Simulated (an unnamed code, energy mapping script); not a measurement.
# EuS: energy mapping under LDA+U (6 eV)

How strongly do the moments of EuS couple under LDA+U (6 eV)? The plan is to run several orders and fit a Heisenberg model.

Method: LDA with U = 6 eV on Eu f, ortho-atomic projectors; plane waves, U on orthogonalised atomic orbitals unless named otherwise, collinear spin, no spin–orbit coupling, in the unnamed code.

**What experiment says.**

“Crystal-field mediated electronic transitions of EuS up to 35 GPa” (2022, pmc:8786971) quotes from earlier work for EuS, NaCl-type (B1) (quoted from earlier work): ordering temperature (Curie temperature) 16.2 K [Literature value quoted in the introduction; the same 16.2 K is also printed for EuSe and …].

Most raw output is cut from this account.

The database entry behind the starting cell differs from later determinations by our own check (0.1 to 0.3 % short, probably kX units), so it need not match the best structure at ambient conditions.

## Step 1: The structure

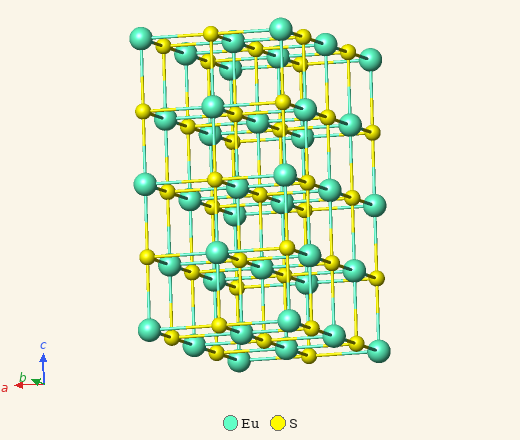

The starting structure, seen from a free direction (europium green, sulfur yellow). 1×2×2 cells are drawn. This picture shows the conventional cell, with its axes. Some periodic images of atoms are drawn too.

As a file:

```cif
data_structure
_symmetry_space_group_name_H-M 'P 1'
_symmetry_Int_Tables_number 1
_cell_length_a 4.2122
_cell_length_b 4.2122
_cell_length_c 4.2122
_cell_angle_alpha 60.000
_cell_angle_beta 60.000
_cell_angle_gamma 60.000
_cell_volume 52.85
loop_
_atom_site_label
_atom_site_type_symbol
_atom_site_fract_x
_atom_site_fract_y
_atom_site_fract_z
_atom_site_occupancy
Eu1 Eu 0.00000 0.00000 0.00000 1
S2 S 0.50000 0.50000 0.50000 1
```

A Hubbard U penalises fractional filling of the shell. It raises the cost of virtual hops to the neighbours, so couplings that rest on such hops usually weaken.

## Step 2: One set of occupation matrices for all orders

A corrected shell can settle in several orbital fillings. One parallel run, with an occupation width a fifth wider than the orders use, therefore is to supply the occupation matrices. All orders start from them.

input.yaml

```yaml
crystal:
  lattice:
    - [0.0, 2.9785, 2.9785]
    - [2.9785, 0.0, 2.9785]
    - [2.9785, 2.9785, 0.0]
  atoms:
    - { symbol: Eu, position: [0.0, 0.0, 0.0], spin: 7.0 }
    - { symbol: S, position: [0.5, 0.5, 0.5] }
magnetization:
  spin_polarized: true
kpoints:
  mp_grid: { grid: [8, 8, 8] }
hamiltonian:
  xc: lda
  hubbard:
    sites: [{ species: Eu, l: f, u_eff: 6.0 }]
    projectors: ortho-atomic
scf:
  occupations: { method: fermi_dirac, width: 0.06 }
output:
  eigenvalues: true
```

On the command line:

```sh
dft run input.yaml --threads 4 --pin off --max-ram 8192MiB --backend cpu --events-out ev --progress --plain --runs-dir out
```

It took 2.6 s on 4 threads of Arm Neoverse V2, shared host; peak memory 0.4 GiB; 8.8 s of CPU time.

This step gave:

| Quantity | Value |
| --- | --- |
| final state | ferromagnetic |
| electrons in the corrected shells | 6.963 e |
| largest moment | 6.867 μB |

## Step 3: Run 1 (parallel; cell A, 4 atoms)

Each cell gets its own parallel run on the same mesh, so that most of the mesh error cancels in the differences.

input.yaml

```yaml
crystal:
  lattice:
    - [0.0, -2.9785, -2.9785]
    - [0.0, 2.9785, -2.9785]
    - [5.957, 0.0, 0.0]
  atoms:
    - { symbol: Eu, position: [0.5, 0.5, 0.5], spin: 7.0 }
    - { symbol: Eu, position: [0.0, 0.0, 0.0], spin: 7.0 }
    - { symbol: S, position: [0.5, 0.5, 0.0] }
    - { symbol: S, position: [0.0, 0.0, 0.5] }
magnetization:
  spin_polarized: true
kpoints:
  mp_grid: { grid: [6, 6, 5] }
hamiltonian:
  xc: lda
  hubbard:
    sites:
      - { species: Eu, l: f, u_eff: 6.0 }
      - { site: 0, l: f, u_eff: 6.0, starting_ns: [{ spin: up, occupation_matrix: eu1_major }, { spin: down, occupation_matrix: eu1_minor }] }
      - { site: 1, l: f, u_eff: 6.0, starting_ns: [{ spin: up, occupation_matrix: eu1_major }, { spin: down, occupation_matrix: eu1_minor }] }
    projectors: ortho-atomic
    occupation_matrices:
      eu1_major:
        matrix:
          - [0.991, 0.0, 0.0, 0.0, 0.0, 0.0, 0.0]
          - [0.0, 0.993, 0.0, 0.0, 0.0, 0.001, 0.0]
          - [0.0, 0.0, 0.993, 0.0, 0.0, 0.0, -0.001]
          - [0.0, 0.0, 0.0, 0.994, 0.0, 0.0, 0.0]
          - [0.0, 0.0, 0.0, 0.0, 0.994, 0.0, 0.0]
          - [0.0, 0.001, 0.0, 0.0, 0.0, 0.992, 0.0]
          - [0.0, 0.0, -0.001, 0.0, 0.0, 0.0, 0.992]
      eu1_minor:
        matrix:
          - [0.003, 0.0, 0.0, 0.0, 0.0, 0.0, 0.0]
          - [0.0, 0.002, 0.0, 0.0, 0.0, -0.001, 0.0]
          - [0.0, 0.0, 0.002, 0.0, 0.0, 0.0, 0.001]
          - [0.0, 0.0, 0.0, 0.001, 0.0, 0.0, 0.0]
          - [0.0, 0.0, 0.0, 0.0, 0.001, 0.0, 0.0]
          - [0.0, -0.001, 0.0, 0.0, 0.0, 0.002, 0.0]
          - [0.0, 0.0, 0.001, 0.0, 0.0, 0.0, 0.002]
scf:
  occupations: { method: fermi_dirac, width: 0.05 }
output:
  eigenvalues: true
```

Run time: 5.6 s. Hardware: 4 threads; peak memory 0.58 GiB; 20 s of CPU time.

Spin moment in the sphere by atom:

```tsv
atom	spin moment in the sphere (μB)
Eu1	6.87
Eu2	6.87
S3	-0.06
S4	-0.06
```

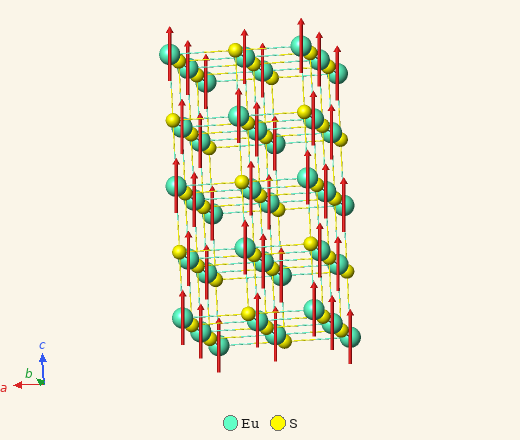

Spin moment in the sphere as arrows, the longest 6.87 μB. Up and down stand for the sign. Arrows give size and sign along the axis of quantisation, drawn up and down the page. 1×2×2 conventional cells are drawn. Some periodic images of atoms are drawn too.

The run ends ferromagnetic.

## Step 4: Run 2 (compensated +−; cell A, 4 atoms)

This order reverses 8 of the 12 neighbours at 4.21 Å, 0 of the 6 neighbours at 5.96 Å and 16 of the 24 neighbours at 7.30 Å, counted for an average magnetic atom.

input.yaml: that of step 3 with these lines changed.

```diff
@@ -7,3 +7,3 @@
     - { symbol: Eu, position: [0.5, 0.5, 0.5], spin: 7.0 }
-    - { symbol: Eu, position: [0.0, 0.0, 0.0], spin: 7.0 }
+    - { symbol: Eu, position: [0.0, 0.0, 0.0], spin: -7.0 }
     - { symbol: S, position: [0.5, 0.5, 0.0] }
@@ -20,3 +20,3 @@
       - { site: 0, l: f, u_eff: 6.0, starting_ns: [{ spin: up, occupation_matrix: eu1_major }, { spin: down, occupation_matrix: eu1_minor }] }
-      - { site: 1, l: f, u_eff: 6.0, starting_ns: [{ spin: up, occupation_matrix: eu1_major }, { spin: down, occupation_matrix: eu1_minor }] }
+      - { site: 1, l: f, u_eff: 6.0, starting_ns: [{ spin: up, occupation_matrix: eu1_minor }, { spin: down, occupation_matrix: eu1_major }] }
     projectors: ortho-atomic
```

It took 2.7 s on 4 threads; peak memory 0.58 GiB.

Spin moment in the sphere by atom:

```tsv
atom	spin moment in the sphere (μB)
Eu1	6.86
Eu2	-6.86
S3	0.02
S4	-0.02
```

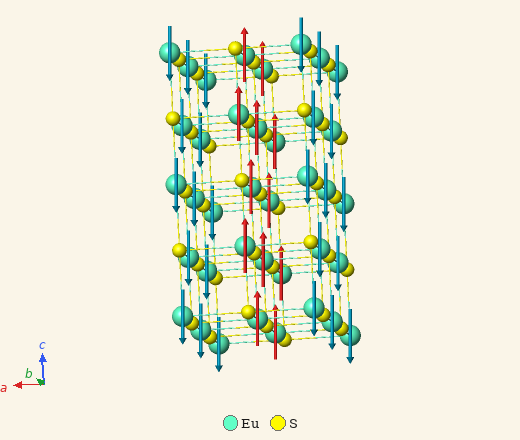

Spin moment in the sphere as arrows, the longest 6.86 μB. Up and down stand for the sign. Arrows give size and sign along the axis of quantisation, drawn up and down the page. The two directions have two colours. 1×2×2 conventional cells are drawn. Some periodic images of atoms are drawn too.

The run ends antiferromagnetic, 7.02 meV a magnetic atom above the parallel order of its cell.

## Step 5: Order 3: parallel, cell B of 4 atoms

The parallel order again, as the reference for this cell.

This run holds the same structure in another cell (c 5.957 → 7.296 Å, α 90.0 → 73.2°, β 90.0 → 73.2°, γ 90.0 → 60.0°).

input.yaml: that of step 4 with these lines changed.

```diff
@@ -3,9 +3,9 @@
     - [0.0, -2.9785, -2.9785]
-    - [0.0, 2.9785, -2.9785]
-    - [5.957, 0.0, 0.0]
+    - [-2.9785, 0.0, -2.9785]
+    - [2.9785, 2.9785, -5.957]
   atoms:
     - { symbol: Eu, position: [0.5, 0.5, 0.5], spin: 7.0 }
-    - { symbol: Eu, position: [0.0, 0.0, 0.0], spin: -7.0 }
-    - { symbol: S, position: [0.5, 0.5, 0.0] }
-    - { symbol: S, position: [0.0, 0.0, 0.5] }
+    - { symbol: Eu, position: [0.0, 0.0, 0.0], spin: 7.0 }
+    - { symbol: S, position: [0.75, 0.75, 0.75] }
+    - { symbol: S, position: [0.25, 0.25, 0.25] }
 magnetization:
@@ -13,3 +13,3 @@
 kpoints:
-  mp_grid: { grid: [6, 6, 5] }
+  mp_grid: { grid: [7, 7, 7] }
 hamiltonian:
@@ -20,3 +20,3 @@
       - { site: 0, l: f, u_eff: 6.0, starting_ns: [{ spin: up, occupation_matrix: eu1_major }, { spin: down, occupation_matrix: eu1_minor }] }
-      - { site: 1, l: f, u_eff: 6.0, starting_ns: [{ spin: up, occupation_matrix: eu1_minor }, { spin: down, occupation_matrix: eu1_major }] }
+      - { site: 1, l: f, u_eff: 6.0, starting_ns: [{ spin: up, occupation_matrix: eu1_major }, { spin: down, occupation_matrix: eu1_minor }] }
     projectors: ortho-atomic
```

The job ended after 19 s (4 threads; peak memory 0.9 GiB).

The run ends ferromagnetic. For each magnetic atom its energy differs from the parallel run of the first cell by -0.40 meV, an error that one common reference would have brought in.

## Step 6: Order 4: compensated +−, cell B of 4 atoms

This order reverses 6 of the 12 neighbours at 4.21 Å, 6 of the 6 neighbours at 5.96 Å and 12 of the 24 neighbours at 7.30 Å, counted for an average magnetic atom.

input.yaml: that of step 5 with these lines changed.

```diff
@@ -7,3 +7,3 @@
     - { symbol: Eu, position: [0.5, 0.5, 0.5], spin: 7.0 }
-    - { symbol: Eu, position: [0.0, 0.0, 0.0], spin: 7.0 }
+    - { symbol: Eu, position: [0.0, 0.0, 0.0], spin: -7.0 }
     - { symbol: S, position: [0.75, 0.75, 0.75] }
@@ -20,3 +20,3 @@
       - { site: 0, l: f, u_eff: 6.0, starting_ns: [{ spin: up, occupation_matrix: eu1_major }, { spin: down, occupation_matrix: eu1_minor }] }
-      - { site: 1, l: f, u_eff: 6.0, starting_ns: [{ spin: up, occupation_matrix: eu1_major }, { spin: down, occupation_matrix: eu1_minor }] }
+      - { site: 1, l: f, u_eff: 6.0, starting_ns: [{ spin: up, occupation_matrix: eu1_minor }, { spin: down, occupation_matrix: eu1_major }] }
     projectors: ortho-atomic
```

Elapsed: 7 s, on 4 threads; peak memory 0.89 GiB.

The run ends antiferromagnetic, 4.15 meV a magnetic atom above the parallel order of its cell.

## Step 7: Parallel start in cell C (6 atoms)

A new cell needs its own zero of energy.

input.yaml: that of step 6 with these lines changed.

```diff
@@ -2,10 +2,12 @@
   lattice:
-    - [0.0, -2.9785, -2.9785]
+    - [0.0, 2.9785, 2.9785]
     - [-2.9785, 0.0, -2.9785]
-    - [2.9785, 2.9785, -5.957]
+    - [-5.957, -5.957, 5.957]
   atoms:
-    - { symbol: Eu, position: [0.5, 0.5, 0.5], spin: 7.0 }
-    - { symbol: Eu, position: [0.0, 0.0, 0.0], spin: -7.0 }
-    - { symbol: S, position: [0.75, 0.75, 0.75] }
-    - { symbol: S, position: [0.25, 0.25, 0.25] }
+    - { symbol: Eu, position: [0.0, 0.0, 0.0], spin: 7.0 }
+    - { symbol: Eu, position: [0.333333333, 0.666666667, 0.666666667], spin: 7.0 }
+    - { symbol: Eu, position: [0.666666667, 0.333333333, 0.333333333], spin: 7.0 }
+    - { symbol: S, position: [0.666666667, 0.333333333, 0.833333333] }
+    - { symbol: S, position: [0.0, 0.0, 0.5] }
+    - { symbol: S, position: [0.333333333, 0.666666667, 0.166666667] }
 magnetization:
@@ -13,3 +15,3 @@
 kpoints:
-  mp_grid: { grid: [7, 7, 7] }
+  mp_grid: { grid: [7, 7, 3] }
 hamiltonian:
@@ -20,3 +22,4 @@
       - { site: 0, l: f, u_eff: 6.0, starting_ns: [{ spin: up, occupation_matrix: eu1_major }, { spin: down, occupation_matrix: eu1_minor }] }
-      - { site: 1, l: f, u_eff: 6.0, starting_ns: [{ spin: up, occupation_matrix: eu1_minor }, { spin: down, occupation_matrix: eu1_major }] }
+      - { site: 1, l: f, u_eff: 6.0, starting_ns: [{ spin: up, occupation_matrix: eu1_major }, { spin: down, occupation_matrix: eu1_minor }] }
+      - { site: 2, l: f, u_eff: 6.0, starting_ns: [{ spin: up, occupation_matrix: eu1_major }, { spin: down, occupation_matrix: eu1_minor }] }
     projectors: ortho-atomic
```

Run time: 21 s. Hardware: 4 threads; peak memory 0.97 GiB.

The run ends ferromagnetic. For each magnetic atom its energy differs from the parallel run of the first cell by -0.43 meV, an error that one common reference would have brought in.

## Step 8: Order 6: uncompensated ++−, cell C of 6 atoms

This order reverses 4 of the 12 neighbours at 4.21 Å, 4 of the 6 neighbours at 5.96 Å and 12 of the 24 neighbours at 7.30 Å, counted for an average magnetic atom.

input.yaml: that of step 7 with these lines changed.

```diff
@@ -8,3 +8,3 @@
     - { symbol: Eu, position: [0.333333333, 0.666666667, 0.666666667], spin: 7.0 }
-    - { symbol: Eu, position: [0.666666667, 0.333333333, 0.333333333], spin: 7.0 }
+    - { symbol: Eu, position: [0.666666667, 0.333333333, 0.333333333], spin: -7.0 }
     - { symbol: S, position: [0.666666667, 0.333333333, 0.833333333] }
@@ -23,3 +23,3 @@
       - { site: 1, l: f, u_eff: 6.0, starting_ns: [{ spin: up, occupation_matrix: eu1_major }, { spin: down, occupation_matrix: eu1_minor }] }
-      - { site: 2, l: f, u_eff: 6.0, starting_ns: [{ spin: up, occupation_matrix: eu1_major }, { spin: down, occupation_matrix: eu1_minor }] }
+      - { site: 2, l: f, u_eff: 6.0, starting_ns: [{ spin: up, occupation_matrix: eu1_minor }, { spin: down, occupation_matrix: eu1_major }] }
     projectors: ortho-atomic
```

Run time: 17 s. Hardware: 4 threads; peak memory 0.99 GiB.

The run ends ferrimagnetic, 2.81 meV a magnetic atom above the parallel order of its cell.

## Step 9: Parallel start in cell D (6 atoms)

This run holds the same structure in another cell (b 4.212 → 5.957 Å, c 10.318 → 7.296 Å, α 90.0 → 114.1°, β 90.0 → 106.8°, γ 120.0 → 90.0°).

input.yaml: that of step 8 with these lines changed.

```diff
@@ -2,12 +2,12 @@
   lattice:
-    - [0.0, 2.9785, 2.9785]
-    - [-2.9785, 0.0, -2.9785]
-    - [-5.957, -5.957, 5.957]
+    - [0.0, -2.9785, -2.9785]
+    - [-5.957, 0.0, 0.0]
+    - [2.9785, 5.957, -2.9785]
   atoms:
+    - { symbol: Eu, position: [0.666666667, 0.666666667, 0.333333333], spin: 7.0 }
+    - { symbol: Eu, position: [0.333333333, 0.333333333, 0.666666667], spin: 7.0 }
     - { symbol: Eu, position: [0.0, 0.0, 0.0], spin: 7.0 }
-    - { symbol: Eu, position: [0.333333333, 0.666666667, 0.666666667], spin: 7.0 }
-    - { symbol: Eu, position: [0.666666667, 0.333333333, 0.333333333], spin: -7.0 }
-    - { symbol: S, position: [0.666666667, 0.333333333, 0.833333333] }
-    - { symbol: S, position: [0.0, 0.0, 0.5] }
-    - { symbol: S, position: [0.333333333, 0.666666667, 0.166666667] }
+    - { symbol: S, position: [0.666666667, 0.166666667, 0.333333333] }
+    - { symbol: S, position: [0.333333333, 0.833333333, 0.666666667] }
+    - { symbol: S, position: [0.0, 0.5, 0.0] }
 magnetization:
@@ -15,3 +15,3 @@
 kpoints:
-  mp_grid: { grid: [7, 7, 3] }
+  mp_grid: { grid: [7, 7, 7] }
 hamiltonian:
@@ -23,3 +23,3 @@
       - { site: 1, l: f, u_eff: 6.0, starting_ns: [{ spin: up, occupation_matrix: eu1_major }, { spin: down, occupation_matrix: eu1_minor }] }
-      - { site: 2, l: f, u_eff: 6.0, starting_ns: [{ spin: up, occupation_matrix: eu1_minor }, { spin: down, occupation_matrix: eu1_major }] }
+      - { site: 2, l: f, u_eff: 6.0, starting_ns: [{ spin: up, occupation_matrix: eu1_major }, { spin: down, occupation_matrix: eu1_minor }] }
     projectors: ortho-atomic
```

It took 51 s on 4 threads; peak memory 1.6 GiB; 2.9 min of CPU time.

The run ends ferromagnetic. For each magnetic atom its energy differs from the parallel run of the first cell by -0.57 meV, an error that one common reference would have brought in.

## Step 10: Run 8 (uncompensated ++−; cell D, 6 atoms)

This order reverses 6.67 of the 12 neighbours at 4.21 Å, 2.67 of the 6 neighbours at 5.96 Å and 8 of the 24 neighbours at 7.30 Å, counted for an average magnetic atom.

input.yaml: that of step 9 with these lines changed.

```diff
@@ -8,3 +8,3 @@
     - { symbol: Eu, position: [0.333333333, 0.333333333, 0.666666667], spin: 7.0 }
-    - { symbol: Eu, position: [0.0, 0.0, 0.0], spin: 7.0 }
+    - { symbol: Eu, position: [0.0, 0.0, 0.0], spin: -7.0 }
     - { symbol: S, position: [0.666666667, 0.166666667, 0.333333333] }
@@ -23,3 +23,3 @@
       - { site: 1, l: f, u_eff: 6.0, starting_ns: [{ spin: up, occupation_matrix: eu1_major }, { spin: down, occupation_matrix: eu1_minor }] }
-      - { site: 2, l: f, u_eff: 6.0, starting_ns: [{ spin: up, occupation_matrix: eu1_major }, { spin: down, occupation_matrix: eu1_minor }] }
+      - { site: 2, l: f, u_eff: 6.0, starting_ns: [{ spin: up, occupation_matrix: eu1_minor }, { spin: down, occupation_matrix: eu1_major }] }
     projectors: ortho-atomic
```

Elapsed: 44 s, on 4 threads; peak memory 1.6 GiB.

The run ends ferrimagnetic, 5.46 meV a magnetic atom above the parallel order of its cell.

## Step 11: Order 9: parallel, cell E of 6 atoms

This run holds the same structure in another cell (b 5.957 → 4.212 Å, c 7.296 → 9.419 Å, α 114.1 → 102.9°, β 106.8 → 102.9°).

input.yaml: that of step 10 with these lines changed.

```diff
@@ -2,12 +2,12 @@
   lattice:
-    - [0.0, -2.9785, -2.9785]
-    - [-5.957, 0.0, 0.0]
-    - [2.9785, 5.957, -2.9785]
+    - [0.0, 2.9785, 2.9785]
+    - [0.0, 2.9785, -2.9785]
+    - [-8.9355, -2.9785, 0.0]
   atoms:
+    - { symbol: Eu, position: [0.0, 0.0, 0.0], spin: 7.0 }
+    - { symbol: Eu, position: [0.333333333, 0.333333333, 0.666666667], spin: 7.0 }
     - { symbol: Eu, position: [0.666666667, 0.666666667, 0.333333333], spin: 7.0 }
-    - { symbol: Eu, position: [0.333333333, 0.333333333, 0.666666667], spin: 7.0 }
-    - { symbol: Eu, position: [0.0, 0.0, 0.0], spin: -7.0 }
-    - { symbol: S, position: [0.666666667, 0.166666667, 0.333333333] }
-    - { symbol: S, position: [0.333333333, 0.833333333, 0.666666667] }
-    - { symbol: S, position: [0.0, 0.5, 0.0] }
+    - { symbol: S, position: [0.833333333, 0.833333333, 0.666666667] }
+    - { symbol: S, position: [0.166666667, 0.166666667, 0.333333333] }
+    - { symbol: S, position: [0.5, 0.5, 0.0] }
 magnetization:
@@ -15,3 +15,3 @@
 kpoints:
-  mp_grid: { grid: [7, 7, 7] }
+  mp_grid: { grid: [6, 6, 6] }
 hamiltonian:
@@ -23,3 +23,3 @@
       - { site: 1, l: f, u_eff: 6.0, starting_ns: [{ spin: up, occupation_matrix: eu1_major }, { spin: down, occupation_matrix: eu1_minor }] }
-      - { site: 2, l: f, u_eff: 6.0, starting_ns: [{ spin: up, occupation_matrix: eu1_minor }, { spin: down, occupation_matrix: eu1_major }] }
+      - { site: 2, l: f, u_eff: 6.0, starting_ns: [{ spin: up, occupation_matrix: eu1_major }, { spin: down, occupation_matrix: eu1_minor }] }
     projectors: ortho-atomic
```

It took 21 s on 4 threads; peak memory 1 GiB.

The run ends ferromagnetic. For each magnetic atom its energy differs from the parallel run of the first cell by -0.12 meV, an error that one common reference would have brought in.

[end of part 1 of 2]

[Logs and program files are shortened in this print: banners, set-up blocks, solver, clock and traceback lines can be left out without a mark of their own.]

[Logs are printed without paths, hosts, clocks, repeated set-up lines and the standing remarks that a program may print on its own settings, such as how far it seeks lower states.]

[Hosts, paths, dates, database ids (printed as entryN), source tags and the programs' standing remarks are cut or masked in the printed files.]

[Where a cell is said to come from a database of computed structures, the database is the Materials Project.]
